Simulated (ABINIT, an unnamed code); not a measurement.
**CsH (Fm-3m): the gap against temperature**

Wanted: the electron-phonon correction to the gap of CsH (Fm-3m).

Main program and level: ABINIT 10.8.3; DFT LDA, scalar-relativistic, plane waves, PseudoDojo norm-conserving pseudopotentials.

The database entry behind the starting cell differs from later determinations by our own check (0.1 to 0.3 % short, probably kX units), so it need not match the best structure at ambient conditions.

## Step 1: The starting structure

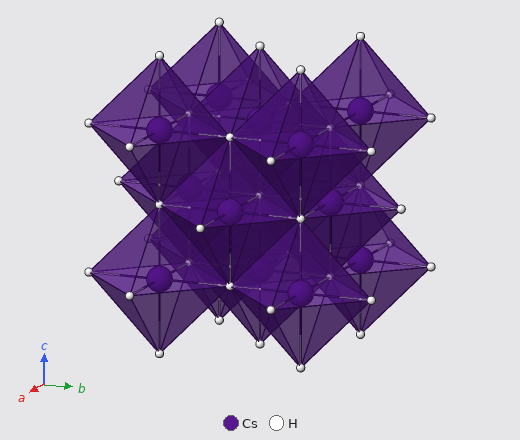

The starting structure, seen slightly off an axis (caesium purple, hydrogen white). This picture shows the conventional cell, with its axes. Some periodic images of atoms are drawn too.

As a file:

```cif
data_structure
_symmetry_space_group_name_H-M 'Fm-3m'
_symmetry_Int_Tables_number 225
_cell_length_a 6.3760
_cell_length_b 6.3760
_cell_length_c 6.3760
_cell_angle_alpha 90.000
_cell_angle_beta 90.000
_cell_angle_gamma 90.000
_cell_volume 259.21
loop_
_atom_site_label
_atom_site_type_symbol
_atom_site_symmetry_multiplicity
_atom_site_Wyckoff_symbol
_atom_site_fract_x
_atom_site_fract_y
_atom_site_fract_z
_atom_site_occupancy
Cs1 Cs 4 a 0.00000 0.00000 0.00000 1
H1 H 4 b 0.00000 0.50000 0.00000 1
```

## Step 2: A probe with smearing

A first run with smearing and empty bands tells whether the crystal has a gap, which decides between fixed occupations and smearing later on.

probe.abi reads:

```
# ground state
tolvrs 1.0d-08
prtden 1
prtwf 1
prtpot 1

# basis, mesh and filling
ecut 31.0
ngkpt 6 6 6
nshiftk 1
shiftk 0.0 0.0 0.0
istwfk *1
occopt 7
tsmear 0.005
nband 11
nstep 100
diemac 9.0
prtebands 0
prtgsr 0

# cell and atoms
acell 3*1.0 Angstrom
rprim 
    -3.188 0.0 3.188
    0.0 3.188 3.188
    -3.188 3.188 0.0
ntypat 2
znucl 55 1
natom 2
typat 1 2
xred 
    0.0 0.0 0.0
    0.5 0.5 0.5
pp_dirpath "./pseudo"
pseudos "Cs.upf, H.upf"
```

On the command line:

```
> OMP_NUM_THREADS=1 mpirun -n 2 abinit probe.abi > probe.log
```

Numbers of over 12 decimals in the logs are rounded to 6 here.

probe.abo, the main output file:

```text
[banners, grids, parts of the stress and lines that vanish by symmetry left out]
- input  file    -> probe.abi
- output file    -> probe.abo
- root for input  files -> probei
[...]
Symmetries : space group Fm -3 m (#225); Bravais cF (face-center cubic)
[...]
mpw =        3647          nfft =       91125          nkpt =          16
[...]
== DATASET  1 ==================================================================
[...]
cutoff_energies: {ecut:  31.0, pawecutdg:  -1.0, }
[...]
ETOT  1  -23.995592989667    -2.400E+01 1.532E-02 2.163E+02
 ETOT  2  -24.026052951772    -3.046E-02 2.079E-03 4.253E+00
 ETOT  3  -24.026912905560    -8.600E-04 1.836E-03 2.646E-01
 ETOT  4  -24.026934083867    -2.118E-05 1.128E-03 1.638E-04
 ETOT  5  -24.026934165420    -8.155E-08 2.542E-04 3.945E-05
 ETOT  6  -24.026934171909    -6.489E-09 1.918E-04 2.819E-07
 ETOT  7  -24.026934172048    -1.386E-10 3.772E-05 4.090E-08
 ETOT  8  -24.026934172058    -9.997E-12 3.505E-05 3.533E-09
 At SCF step    8       vres2   =  3.53E-09 < tolvrs=  1.00E-08 =>converged.
[...]
sigma(1 1)=  4.36770188E-05  sigma(3 2)=  0.00000000E+00
  sigma(2 2)=  4.36770188E-05  sigma(3 1)=  0.00000000E+00
  sigma(3 3)=  4.36770188E-05  sigma(2 1)=  0.00000000E+00
[...]
convergence: {deltae: -9.997E-12, res2:  3.533E-09, residm:  3.505E-05, diffor: null, }
etotal    :  -2.40269342E+01
[...]
sigma(1 1)=  4.36770188E-05  sigma(3 2)=  0.00000000E+00
  sigma(2 2)=  4.36770188E-05  sigma(3 1)=  0.00000000E+00
  sigma(3 3)=  4.36770188E-05  sigma(2 1)=  0.00000000E+00
[...]
- sigma(1 1)=  1.28502226E+00  sigma(3 2)=  0.00000000E+00
- sigma(2 2)=  1.28502226E+00  sigma(3 1)=  0.00000000E+00
- sigma(3 3)=  1.28502226E+00  sigma(2 1)=  0.00000000E+00
[...]
fcart     -0.0000000000E+00 -0.0000000000E+00 -0.0000000000E+00
           strten      4.3677018810E-05  4.3677018810E-05  4.3677018810E-05
================================================================================

[key lines of the parts left out:]
pressure_GPa:  -1.2850E+00
```

Run time: 11 s. Hardware: 2 MPI ranks of Arm Neoverse V2, shared host; 21 s of CPU time.

Read from the output:

- volume per atom: 32.40 Å³
- pressure: -1.285 GPa
- gap on the k-mesh: 1.956 eV

A gap of 2.0 eV opens on this mesh, so the crystal is taken as an insulator; the printed pressure holds the stress of the finite basis too.

## Step 3: Relaxing the cell and atoms

Frequencies change by per cents with a per cent of volume, so the structure is first brought to rest at this level of theory.

relax.abi reads:

```
# relaxation
ionmov 2
optcell 2
ecutsm 0.5
dilatmx 1.08
ntime 40
tolmxf 1.0d-05
tolvrs 1.0d-14
prtwf 0
prtden 0
chksymtnons 0

# basis, mesh and filling
ecut 31.0
ngkpt 6 6 6
nshiftk 1
shiftk 0.0 0.0 0.0
istwfk *1
occopt 1
nband 5
nstep 100
diemac 9.0
prtebands 0
prtgsr 0

# cell and atoms
acell 3*1.0 Angstrom
rprim 
    -3.188 0.0 3.188
    0.0 3.188 3.188
    -3.188 3.188 0.0
ntypat 2
znucl 55 1
natom 2
typat 1 2
xred 
    0.0 0.0 0.0
    0.5 0.5 0.5
pp_dirpath "./pseudo"
pseudos "Cs.upf, H.upf"
```

On the command line:

```
> OMP_NUM_THREADS=1 mpirun -n 2 abinit relax.abi > relax.log
```

relax.abo, the main output file:

```text
[banners, grids, parts of the stress and lines that vanish by symmetry left out]
- input  file    -> relax.abi
- output file    -> relax.abo
- root for input  files -> relaxi
[...]
Symmetries : space group Fm -3 m (#225); Bravais cF (face-center cubic)
[...]
mpw =        4573          nfft =      110592          nkpt =          16
[...]
== DATASET  1 ==================================================================
[...]
cutoff_energies: {ecut:  31.0, pawecutdg:  -1.0, }
[...]
ETOT  1  -24.002131441568    -2.400E+01 6.030E-03 2.551E+02
 ETOT  2  -24.026133515201    -2.400E-02 9.107E-06 4.320E+00
 ETOT  3  -24.026907919214    -7.744E-04 6.482E-06 3.628E-01
 ETOT  4  -24.026930540946    -2.262E-05 6.130E-07 3.896E-04
 ETOT  5  -24.026930598870    -5.792E-08 1.297E-08 9.060E-05
[...]
At SCF step   14       vres2   =  4.31E-16 < tolvrs=  1.00E-14 =>converged.
[...]
sigma(1 1)=  4.29106408E-05  sigma(3 2)=  0.00000000E+00
  sigma(2 2)=  4.29106408E-05  sigma(3 1)=  0.00000000E+00
  sigma(3 3)=  4.29106408E-05  sigma(2 1)=  0.00000000E+00
[...]
convergence: {deltae:  4.725E-13, res2:  4.311E-16, residm:  3.278E-18, diffor: null, }
etotal    :  -2.40269306E+01
[...]
ETOT  1  -24.026995088388    -2.403E+01 3.801E-08 1.270E-01
[...]
At SCF step   10       vres2   =  1.70E-15 < tolvrs=  1.00E-14 =>converged.
[...]
sigma(1 1)=  4.19604032E-05  sigma(3 2)=  0.00000000E+00
  sigma(2 2)=  4.19604032E-05  sigma(3 1)=  0.00000000E+00
  sigma(3 3)=  4.19604032E-05  sigma(2 1)=  0.00000000E+00
[...]
convergence: {deltae:  7.603E-13, res2:  1.702E-15, residm:  1.244E-17, diffor: null, }
etotal    :  -2.40270022E+01
[...]
ETOT  1  -24.020146946659    -2.402E+01 7.120E-04 1.507E+02
[...]
At SCF step   13       vres2   =  2.46E-15 < tolvrs=  1.00E-14 =>converged.
[...]
sigma(1 1)= -7.33691383E-06  sigma(3 2)=  0.00000000E+00
  sigma(2 2)= -7.33691383E-06  sigma(3 1)=  0.00000000E+00
  sigma(3 3)= -7.33691383E-06  sigma(2 1)=  0.00000000E+00
[...]
convergence: {deltae:  6.146E-13, res2:  2.463E-15, residm:  3.626E-18, diffor: null, }
etotal    :  -2.40282255E+01
[...]
ETOT  1  -24.028103905328    -2.403E+01 5.885E-08 2.632E+00
[...]
At SCF step   10       vres2   =  8.95E-15 < tolvrs=  1.00E-14 =>converged.
[...]
sigma(1 1)=  9.70097086E-07  sigma(3 2)=  0.00000000E+00
  sigma(2 2)=  9.70097086E-07  sigma(3 1)=  0.00000000E+00
  sigma(3 3)=  9.70097086E-07  sigma(2 1)=  0.00000000E+00
[...]
convergence: {deltae:  1.254E-12, res2:  8.949E-15, residm:  2.076E-16, diffor: null, }
etotal    :  -2.40282491E+01
[...]
ETOT  1  -24.028247528780    -2.403E+01 4.767E-03 3.712E-02
[...]
ETOT  9  -24.028249573646     4.050E-13 2.865E-16 1.195E-13
 ETOT 10  -24.028249573647    -4.832E-13 2.677E-15 3.803E-16
 At SCF step   10       vres2   =  3.80E-16 < tolvrs=  1.00E-14 =>converged.
[...]
sigma(1 1)=  4.73019373E-09  sigma(3 2)=  0.00000000E+00
  sigma(2 2)=  4.73019373E-09  sigma(3 1)=  0.00000000E+00
  sigma(3 3)=  4.73019373E-09  sigma(2 1)=  0.00000000E+00
[...]
convergence: {deltae: -4.832E-13, res2:  3.803E-16, residm:  2.677E-15, diffor: null, }
etotal    :  -2.40282496E+01
[...]
At Broyd/MD step   5, gradients are converged :
[...]
sigma(1 1)=  4.73019373E-09  sigma(3 2)=  0.00000000E+00
  sigma(2 2)=  4.73019373E-09  sigma(3 1)=  0.00000000E+00
  sigma(3 3)=  4.73019373E-09  sigma(2 1)=  0.00000000E+00
[...]
- sigma(1 1)=  1.39167104E-04  sigma(3 2)=  0.00000000E+00
- sigma(2 2)=  1.39167104E-04  sigma(3 1)=  0.00000000E+00
- sigma(3 3)=  1.39167104E-04  sigma(2 1)=  0.00000000E+00
[...]
fcart     -0.0000000000E+00 -0.0000000000E+00 -0.0000000000E+00
           strten      4.7301937343E-09  4.7301937345E-09  4.7301937348E-09
================================================================================

[key lines of the parts left out:]
pressure_GPa:  -1.3917E-04
Total energy (etotal) [Ha]= -2.40282495736468E+01
```

Elapsed: 29 s, on 2 MPI ranks; 57 s of CPU time.

Relaxation path:

| step | energy less that of the first step (eV) | largest force (eV/Å) | volume (Å³) |
| --- | --- | --- | --- |
| 1 | 0.0000 | 0.0000 | 64.80 |
| 2 | -0.0019 | 0.0000 | 64.55 |
| 3 | -0.0352 | 0.0000 | 55.62 |
| 4 | -0.0359 | 0.0000 | 56.74 |
| 5 | -0.0359 | 0.0000 | 56.60 |

| conventional cell, symmetrised | before | after | change |
| --- | --- | --- | --- |
| a (Å) | 6.376 | 6.095 | -4.4 % |
| b (Å) | 6.376 | 6.095 | -4.4 % |
| c (Å) | 6.376 | 6.095 | -4.4 % |
| volume (Å³/atom) | 32.40 | 28.30 | -12.7 % |

Final coordinates:

```
Cs H
1.0
    -3.04744    0.00000    3.04744
     0.00000    3.04744    3.04744
    -3.04744    3.04744    0.00000
Cs H
1 1
Cartesian
  0.0000 0.0000 0.0000
  -3.0474 3.0474 3.0474
```

Read from the output:

```
volume per atom : 28.30 Å³
pressure        : -1.39e-4 GPa
```

The volume changes by -12.7 % in this run and stands -12.7 % from the first cell.

## Step 4: Ground state

First-order wavefunctions inherit every error of the ground state, hence the very tight tolvrs.

gs.abi reads:

```
# ground state
tolvrs 1.0d-16
prtden 1
prtwf 1
prtpot 1

# basis, mesh and filling
ecut 31.0
ngkpt 6 6 6
nshiftk 1
shiftk 0.0 0.0 0.0
istwfk *1
occopt 1
nband 5
nstep 100
diemac 9.0
prtebands 0
prtgsr 0

# cell and atoms
acell 3*1.0 Angstrom
rprim 
    -3.047439525 0.0 3.047439525
    0.0 3.047439525 3.047439525
    -3.047439525 3.047439525 0.0
ntypat 2
znucl 55 1
natom 2
typat 1 2
xred 
    0.0 0.0 0.0
    0.5 0.5 0.5
pp_dirpath "./pseudo"
pseudos "Cs.upf, H.upf"
```

On the command line:

```
> OMP_NUM_THREADS=1 mpirun -n 2 abinit gs.abi > gs.log
```

gs.abo, the main output file:

```text
[banners, grids, parts of the stress and lines that vanish by symmetry left out]
- input  file    -> gs.abi
- output file    -> gs.abo
- root for input  files -> gsi
[...]
Symmetries : space group Fm -3 m (#225); Bravais cF (face-center cubic)
[...]
mpw =        3173          nfft =       91125          nkpt =          16
[...]
== DATASET  1 ==================================================================
[...]
cutoff_energies: {ecut:  31.0, pawecutdg:  -1.0, }
[...]
ETOT  1  -24.002648525144    -2.400E+01 1.022E-02 2.340E+02
 ETOT  2  -24.027535387260    -2.489E-02 1.601E-05 3.887E+00
 ETOT  3  -24.028237743535    -7.024E-04 1.006E-05 2.205E-01
 ETOT  4  -24.028253538879    -1.580E-05 6.760E-07 1.790E-04
 ETOT  5  -24.028253596253    -5.737E-08 3.025E-08 3.623E-05
[...]
ETOT 13  -24.028253600835     3.872E-13 6.090E-18 4.374E-15
 ETOT 14  -24.028253600835     3.482E-13 1.009E-18 4.800E-18
 At SCF step   14       vres2   =  4.80E-18 < tolvrs=  1.00E-16 =>converged.
[...]
sigma(1 1)=  9.64391918E-07  sigma(3 2)=  0.00000000E+00
  sigma(2 2)=  9.64391918E-07  sigma(3 1)=  0.00000000E+00
  sigma(3 3)=  9.64391918E-07  sigma(2 1)=  0.00000000E+00
[...]
convergence: {deltae:  3.482E-13, res2:  4.800E-18, residm:  1.009E-18, diffor: null, }
etotal    :  -2.40282536E+01
[...]
sigma(1 1)=  9.64391918E-07  sigma(3 2)=  0.00000000E+00
  sigma(2 2)=  9.64391918E-07  sigma(3 1)=  0.00000000E+00
  sigma(3 3)=  9.64391918E-07  sigma(2 1)=  0.00000000E+00
[...]
- sigma(1 1)=  2.83733898E-02  sigma(3 2)=  0.00000000E+00
- sigma(2 2)=  2.83733898E-02  sigma(3 1)=  0.00000000E+00
- sigma(3 3)=  2.83733898E-02  sigma(2 1)=  0.00000000E+00
[...]
fcart     -0.0000000000E+00 -0.0000000000E+00 -0.0000000000E+00
           strten      9.6439191836E-07  9.6439191836E-07  9.6439191836E-07
================================================================================

[key lines of the parts left out:]
pressure_GPa:  -2.8373E-02
```

Run time: 8.3 s. Hardware: 2 MPI ranks.

Numbers from this step:

- pressure: -0.02837 GPa

The cell stands at -0.028 GPa, close enough for phonons.

## Step 5: The gap at rest

Empty bands on the ground state's density check that the gap assumed so far is there in this cell.

gap.abi reads:

```
# empty bands on the ground state's density
iscf -2
getden_filepath "gso_DEN"
tolwfr 1.0d-12
nbdbuf 2
prtwf 0

# basis, mesh and filling
ecut 31.0
ngkpt 6 6 6
nshiftk 1
shiftk 0.0 0.0 0.0
istwfk *1
occopt 1
nband 9
nstep 100
diemac 9.0
prtebands 0
prtgsr 0

# cell and atoms
acell 3*1.0 Angstrom
rprim 
    -3.047439525 0.0 3.047439525
    0.0 3.047439525 3.047439525
    -3.047439525 3.047439525 0.0
ntypat 2
znucl 55 1
natom 2
typat 1 2
xred 
    0.0 0.0 0.0
    0.5 0.5 0.5
pp_dirpath "./pseudo"
pseudos "Cs.upf, H.upf"
```

On the command line:

```
> OMP_NUM_THREADS=1 mpirun -n 2 abinit gap.abi > gap.log
```

gap.abo, the main output file:

```text
[banners, grids, parts of the stress and lines that vanish by symmetry left out]
- input  file    -> gap.abi
- output file    -> gap.abo
- root for input  files -> gapi
[...]
Symmetries : space group Fm -3 m (#225); Bravais cF (face-center cubic)
[...]
mpw =        3173          nfft =       91125          nkpt =          16
[...]
== DATASET  1 ==================================================================
[...]
cutoff_energies: {ecut:  31.0, pawecutdg:  -1.0, }
[...]
-outvars: echo values of variables after computation
            acell      1.8897261259E+00  1.8897261259E+00  1.8897261259E+00 Bohr
================================================================================
```

It took 8.2 s on 2 MPI ranks; 16 s of CPU time.

This step gave:

```
gap on the k-mesh : 1.752 eV
```

In this cell the gap on the mesh is 1.8 eV, direct, so fixed occupations hold.

## Step 6: Zone-centre response

The derivative of the wavefunctions by k comes first, since the response to a field is built on it; then the field and the displacements that symmetry doesn't supply are solved at q = 0.

It reads the wavefunctions written in step 4.

dfpt_gamma.abi reads:

```
ndtset 2

# common to the responses
getwfk_filepath "gso_WFK"
kptopt 2
nqpt 1
qpt 0.0 0.0 0.0
asr 0
chneut 0

# d/dk
rfelfd1 2
rfdir1 1 1 1
iscf1 -3
tolwfr1 1.0d-20

# displacements, field
rfphon2 1
rfatpol2 1 2
rfdir2 1 1 1
rfelfd2 3
getddk2 1
tolvrs2 1.0d-10
prtwf2 0
prtpot2 1

# basis, mesh and filling
ecut 31.0
ngkpt 6 6 6
nshiftk 1
shiftk 0.0 0.0 0.0
istwfk *1
occopt 1
nband 5
nstep 100
diemac 9.0
prtebands 0
prtgsr 0

# cell and atoms
acell 3*1.0 Angstrom
rprim 
    -3.047439525 0.0 3.047439525
    0.0 3.047439525 3.047439525
    -3.047439525 3.047439525 0.0
ntypat 2
znucl 55 1
natom 2
typat 1 2
xred 
    0.0 0.0 0.0
    0.5 0.5 0.5
pp_dirpath "./pseudo"
pseudos "Cs.upf, H.upf"
```

On the command line:

```
> OMP_NUM_THREADS=1 mpirun -n 2 abinit dfpt_gamma.abi > dfpt_gamma.log
```

dfpt_gamma.abo, the main output file:

```text
[banners, grids, parts of the stress and lines that vanish by symmetry left out]
- input  file    -> dfpt_gamma.abi
- output file    -> dfpt_gamma.abo
- root for input  files -> dfpt_gammai
[...]
DATASET    1 : space group Fm -3 m (#225); Bravais cF (face-center cubic)
[...]
nfft =       91125          nkpt =         112
[...]
DATASET    2 : space group Fm -3 m (#225); Bravais cF (face-center cubic)
[...]
nfft =       91125          nkpt =         112
[...]
== DATASET  1 ==================================================================
[...]
cutoff_energies: {ecut:  31.0, pawecutdg:  -1.0, }
[...]
-  1.00000   1.00000  180309                  znucl, zion, pspdat
[...]
Perturbation : derivative vs k along direction   1
[...]
-ETOT  1  -10.151454056447     -1.015E+01 8.485E-02 0.000E+00
 ETOT  2  -10.157409103607     -5.955E-03 4.838E-04 0.000E+00
 ETOT  3  -10.157566889582     -1.578E-04 2.669E-05 0.000E+00
 ETOT  4  -10.157573535185     -6.646E-06 1.421E-06 0.000E+00
 ETOT  5  -10.157573870996     -3.358E-07 1.143E-07 0.000E+00
[...]
At SCF step   17   max residual=  9.97E-21 < tolwfr=  1.00E-20 =>converged.
[...]
Perturbation : derivative vs k along direction   2
[...]
-ETOT  1  -10.151463062567     -1.015E+01 8.485E-02 0.000E+00
[...]
At SCF step   17   max residual=  9.97E-21 < tolwfr=  1.00E-20 =>converged.
[...]
Perturbation : derivative vs k along direction   3
[...]
-ETOT  1  -10.151454055835     -1.015E+01 8.485E-02 0.000E+00
[...]
At SCF step   17   max residual=  9.97E-21 < tolwfr=  1.00E-20 =>converged.
[...]
1        1       1.9532373917    0.0000000000
     1        2      -0.9766186958   -0.0000000000
     1        3      -0.9766186958    0.0000000000
     2        1      -0.9766186958   -0.0000000000
     2        2       1.9532373916    0.0000000000
     2        3       0.9766186958   -0.0000000000
     3        1      -0.9766186958    0.0000000000
     3        2       0.9766186958   -0.0000000000
     3        3       1.9532373917   -0.0000000000
[...]
== DATASET  2 ==================================================================
[...]
cutoff_energies: {ecut:  31.0, pawecutdg:  -1.0, }
[...]
Perturbation : displacement of atom   1   along direction   1
[...]
-ETOT  1  0.862249     -6.195E+02 3.075E+00 5.048E+01
[...]
At SCF step   10       vres2   =  6.71E-12 < tolvrs=  1.00E-10 =>converged.
[...]
Perturbation : displacement of atom   2   along direction   1
[...]
-ETOT  1  0.774921     -6.263E+01 2.691E-01 1.348E+03
[...]
At SCF step   10       vres2   =  5.14E-11 < tolvrs=  1.00E-10 =>converged.
[...]
Perturbation : homogeneous electric field along direction   1
[...]
-ETOT  1  -66.679471878739     -6.668E+01 5.731E+00 1.967E+04
[...]
ETOT 10  -71.755258007388     -1.660E-10 1.779E-11 2.170E-09
 ETOT 11  -71.755258007398     -9.678E-12 1.287E-12 1.764E-11
 At SCF step   11       vres2   =  1.76E-11 < tolvrs=  1.00E-10 =>converged.
[...]
Dielectric tensor, in cartesian coordinates,
[...]
1    4   1    4         3.6441046123        -0.0000000000
   1    4   2    4         0.0000000000        -0.0000000000
   1    4   3    4         0.0000000000        -0.0000000000
   2    4   1    4         0.0000000000        -0.0000000000
   2    4   2    4         3.6441046123        -0.0000000000
   2    4   3    4        -0.0000000000        -0.0000000000
   3    4   1    4         0.0000000000        -0.0000000000
   3    4   2    4        -0.0000000000        -0.0000000000
   3    4   3    4         3.6441046123        -0.0000000000
  Effective charges, in cartesian coordinates,
[...]
1    1   1    4         1.1545421494         0.0000000000
   2    1   1    4        -0.0000000000         0.0000000000
   3    1   1    4         0.0000000000         0.0000000000
   1    2   1    4        -1.1588667938         0.0000000000
   2    2   1    4        -0.0000000000         0.0000000000
[...]
Effective charges, in cartesian coordinates,
[...]
2    4   1    2         0.0000000000         0.0000000000
   3    4   1    2         0.0000000000         0.0000000000
   1    4   2    2         0.0000000000         0.0000000000
   2    4   2    2        -1.1588668141         0.0000000000
   3    4   2    2         0.0000000000         0.0000000000
   1    4   3    2         0.0000000000         0.0000000000
   2    4   3    2         0.0000000000         0.0000000000
   3    4   3    2        -1.1588668141         0.0000000000
  Phonon wavevector (reduced coordinates) :  0.00000  0.00000  0.00000
 Phonon energies in Hartree :
[...]
Phonon frequencies in cm-1    :
-  7.772384E-02  7.772441E-02  7.772611E-02  4.521941E+02  4.521941E+02
-  4.521941E+02
  Phonon at Gamma, with non-analyticity in the
[...]
Phonon energies in Hartree :
[...]
Phonon frequencies in cm-1    :
-  7.772384E-02  7.772441E-02  1.379353E-01  4.521941E+02  4.521941E+02
-  7.243800E+02
  Phonon at Gamma, with non-analyticity in the
[...]
Phonon energies in Hartree :
[...]
Phonon frequencies in cm-1    :
-  7.772384E-02  7.772611E-02  1.379344E-01  4.521941E+02  4.521941E+02
-  7.243800E+02
  Phonon at Gamma, with non-analyticity in the
[...]
Phonon energies in Hartree :
[...]
Phonon frequencies in cm-1    :
-  7.772441E-02  7.772611E-02  1.379340E-01  4.521941E+02  4.521941E+02
-  7.243800E+02
[...]
fcart2     0.0000000000E+00  0.0000000000E+00  0.0000000000E+00
           strten2     0.0000000000E+00  0.0000000000E+00  0.0000000000E+00
================================================================================
```

Elapsed: 3.2 min, on 2 MPI ranks; 6.4 min of CPU time.

Numbers from this step:

```
miss of the charge sum rule                                       : 0.004325 e
largest acoustic frequency at the zone centre before the sum rule : 0.08 cm⁻¹
highest optical zone-centre mode (no LO-TO term)                  : 452.2 cm⁻¹
lowest optical zone-centre mode                                   : 452.2 cm⁻¹
mean high-frequency dielectric constant                           : 3.644
largest Born charge in size (third of the trace)                  : 1.159 e
```

Born charge (rows field, columns displacement), before the sum rule (e), principal values of the symmetric part by kind of site:

| atom | atoms with these values | low | middle | high | mean |
| --- | --- | --- | --- | --- | --- |
| Cs1 | 1 | 1.15 | 1.15 | 1.15 | 1.15 |
| H2 | 1 | -1.16 | -1.16 | -1.16 | -1.16 |

In full for H2:

```
-1.16  0.00  0.00
 0.00 -1.16  0.00
 0.00  0.00 -1.16
```

High-frequency dielectric tensor:

```
3.64 0.00 0.00
0.00 3.64 0.00
0.00 0.00 3.64
```

The acoustic modes at Γ come out as far as 0.1 cm⁻¹ from zero, where they should vanish, a small numerical error; the Born charges miss their sum rule by 0.0043 e, which is good.

(Continued in part 2 of 5.)

[Host names and launcher messages were left out of these logs when they were recorded.]

[Logs are printed without paths, hosts, clocks, repeated set-up lines and the standing remarks that a program may print on its own settings, such as how far it seeks lower states.]

[Hosts, paths, dates, database ids (printed as entryN), source tags and the programs' standing remarks are cut or masked in the printed files.]
